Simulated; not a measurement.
# Formation energy of Tl_Ba in BaO

Tl on a Ba site (Tl_Ba) in BaO (Fm3̄m), in a supercell of 54 atoms. The energies are r²SCAN results of an electronic-structure code. Formation energies are given with chemical potentials of the pure elements. For Ba that is the Ba-rich limit. Other conditions shift all charge states alike, by an amount that depends on the compounds of Tl too. Each straight piece belongs to one charge state, whose charge is the slope; dots mark the transition levels.

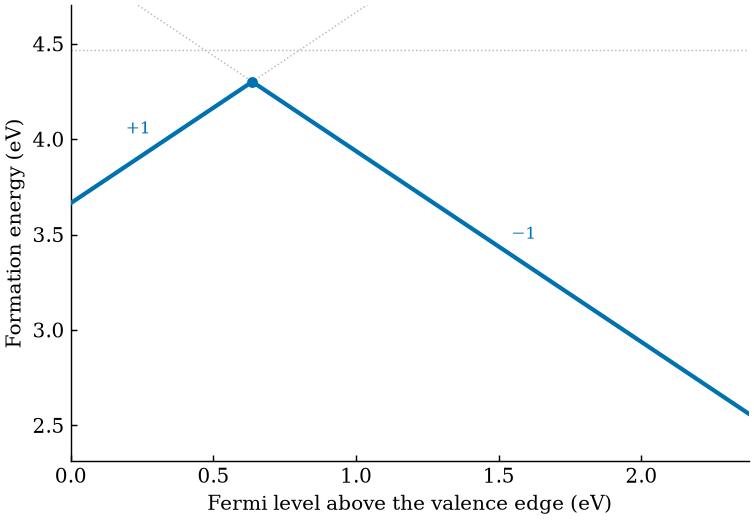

As the Fermi level rises through the gap, the lowest state goes +1 → −1. The transition level is ε(+1/−1) = 0.64 eV, counted from the valence edge. 0 is never the lowest state: the defect goes from +1 straight to −1, which is called negative-U behaviour.

Charge states from +1 to −1 were run. Charged states carry corrections for the periodic images and the potential's zero, of up to 0.10 eV. The gap is 2.38 eV in r²SCAN, as a rule still less than the measured one. The chemical potential of Tl is that of the pure element; where a compound with the host's elements holds it more firmly, the true limit is lower, which raises all these energies alike and leaves the levels alone.

Values given without a source come from calculations.

Measured cost of this study's runs, whether or not they are used above, all on 4 threads of Arm Neoverse V1, shared host:

| run | level | formula | atoms | charge | k-mesh | cutoff | runs | wall time |
| --- | --- | --- | --- | --- | --- | --- | --- | --- |
| relaxation of atoms | r2SCAN | Ba26TlO27 | 54 | -1 | 1×1×1 | 500 eV | 1 | 2.9 min |
| relaxation of atoms | r2SCAN, spin-polarised | Ba26TlO27 | 54 | 0 | 1×1×1 | 500 eV | 1 | 17 min |
| relaxation of atoms | r2SCAN | Ba26TlO27 | 54 | +1 | 1×1×1 | 500 eV | 1 | 10 min |
| relaxation of atoms | r2SCAN, spin-polarised | Ba26TlO27 | 54 | +1 | 1×1×1 | 500 eV | 1 | 24 min |
| SCF and bands | r2SCAN | BaO | 2 | 0 | 3×3×3 | 500 eV | 1 | 1.6 s |
| SCF, from a saved state | r2SCAN | Ba26TlO27 | 54 | -1 | 2×2×2 | 500 eV | 1 | 3.1 min |
| SCF, from a saved state | r2SCAN, spin-polarised | Ba26TlO27 | 54 | 0 | 2×2×2 | 500 eV | 3 | 6.7 to 7.2 min each |
| SCF and fields at the nuclei, from a saved state | r2SCAN, spin-polarised | Ba26TlO27 | 54 | 0 | 2×2×2 | 500 eV | 1 | 6.2 min |
| SCF, from a saved state | r2SCAN | Ba26TlO27 | 54 | +1 | 2×2×2 | 500 eV | 1 | 2.7 min |
| SCF and fields at the nuclei, from a saved state | r2SCAN, spin-polarised | Ba26TlO27 | 54 | +1 | 2×2×2 | 500 eV | 1 | 6.5 min |
| SCF and bands | r2SCAN | BaO | 2 | 0 | 6×6×6 | 500 eV | 1 | 1.8 s |
| place-levels (post-processing) | r2SCAN | Ba26TlO27 | 54 | 0 | – | – | 1 | 0.41 s |

Each time is that of one step. Some steps read the files of earlier runs, which need not all be listed here.
